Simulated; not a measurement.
# CsMgF3: a test of stability by relaxation

Aim: for CsMgF3, relax the cell and break the symmetry and see whether a relaxation comes back.

Program: an electronic-structure code. Level of theory: DFT PBEsol, scalar-relativistic, plane waves, PAW. These are calculated values, not measurements.

### 1 The structure to begin with

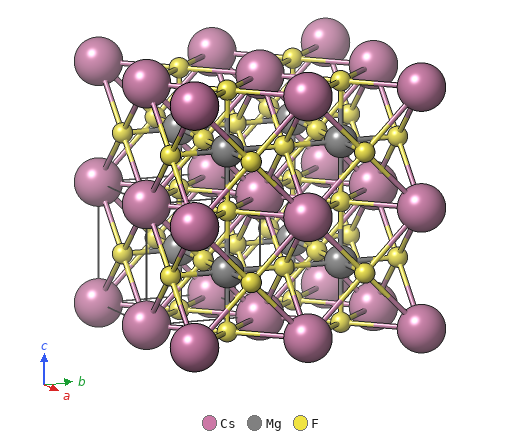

Start, viewed slightly off an axis; caesium pink, magnesium grey, fluorine yellow. 2×2×2 cells are drawn. Atoms on the faces are drawn again on the opposite ones.

As a file:

```cif
data_structure
_symmetry_space_group_name_H-M 'Pm-3m'
_symmetry_Int_Tables_number 221
_cell_length_a 4.2523
_cell_length_b 4.2523
_cell_length_c 4.2523
_cell_angle_alpha 90.000
_cell_angle_beta 90.000
_cell_angle_gamma 90.000
_cell_volume 76.89
loop_
_atom_site_label
_atom_site_type_symbol
_atom_site_symmetry_multiplicity
_atom_site_Wyckoff_symbol
_atom_site_fract_x
_atom_site_fract_y
_atom_site_fract_z
_atom_site_occupancy
Cs1 Cs 1 a 0.00000 0.00000 0.00000 1
Mg1 Mg 1 b 0.50000 0.50000 0.50000 1
F1 F 3 c 0.00000 0.50000 0.50000 1
```

Source of the structure: the Materials Project (structure only).

### 2 Quick check of gap, pressure and forces

File input.yaml:

```yaml
crystal:
  lattice:
    - [4.252307, 0.0, 0.0]
    - [0.0, 4.252307, 0.0]
    - [0.0, 0.0, 4.252307]
  atoms:
    - { symbol: Cs, position: [0.0, 0.0, 0.0] }
    - { symbol: Mg, position: [0.5, 0.5, 0.5] }
    - { symbol: F, position: [0.0, 0.5, 0.5] }
    - { symbol: F, position: [0.5, 0.0, 0.5] }
    - { symbol: F, position: [0.5, 0.5, 0.0] }
basis:
  ecutwfc: 420
kpoints:
  mp_grid: { grid: [4, 4, 4] }
hamiltonian:
  xc: pbesol
scf:
  occupations: { method: gaussian, width: 0.1 }
output:
  forces: true
  stress: true
  eigenvalues: true
```

The run is started by

```console
$ dft run input.yaml --threads 1 --pin off --max-ram 2560MiB --backend cpu --events-out ev --progress --plain --runs-dir out
```

Log, cut to the lines that bear on the results:

```text
[...]
SCF converged after 6 iterations
Free energy (F): -9906.772753 eV
[...]
E sigma→0 (E₀):  -9906.772753 eV
Fermi energy:    6.543472 eV
[...]
--- Forces (eV/Å), atoms counted from 1 ---
  atom   1  Cs    -0.00000000     0.00000000    -0.00000000
  atom   2  Mg     0.00000000    -0.00000000    -0.00000000
  atom   3  F      0.00000000     0.00000000    -0.00000000
  atom   4  F      0.00000000    -0.00000000    -0.00000000
  atom   5  F      0.00000000    -0.00000000    -0.00000000
[...]
--- Stress (GPa, compression-positive) ---
       -3.171710      -0.000000       0.000000
        0.000000      -3.171710       0.000000
       -0.000000      -0.000000      -3.171710
  P = ⅓ Tr σ = -3.1717 GPa (-31.717 kbar)
--- Band table (eV; the first three rows and the last of 10) ---
  k-point 0: bands = ["-68.2432", "-35.1874", "-35.1874", "-35.1874", "-16.5759", "-15.9801", "-15.9801", "-13.3589", "-0.8858", "-0.8858", "-0.8858", "1.5809", "1.5809", "1.5809", "2.5929", "2.5929", "2.5929", "3.2733", "3.2733", "3.2733", "9.8119", "11.7695", "11.7695", "14.5481"]
[...]
```

Wall time 1.7 s (1 thread of Arm Neoverse V1, shared host); peak memory 0.31 GiB.

The probe gives pressure -3.2 GPa, largest force 0.00 eV/Å, gap on this mesh 6.54 eV. By this gap the next run takes a mesh of 6×6×6 and a smearing of 0.02 eV.

(Part 1 of 4 ends here.)
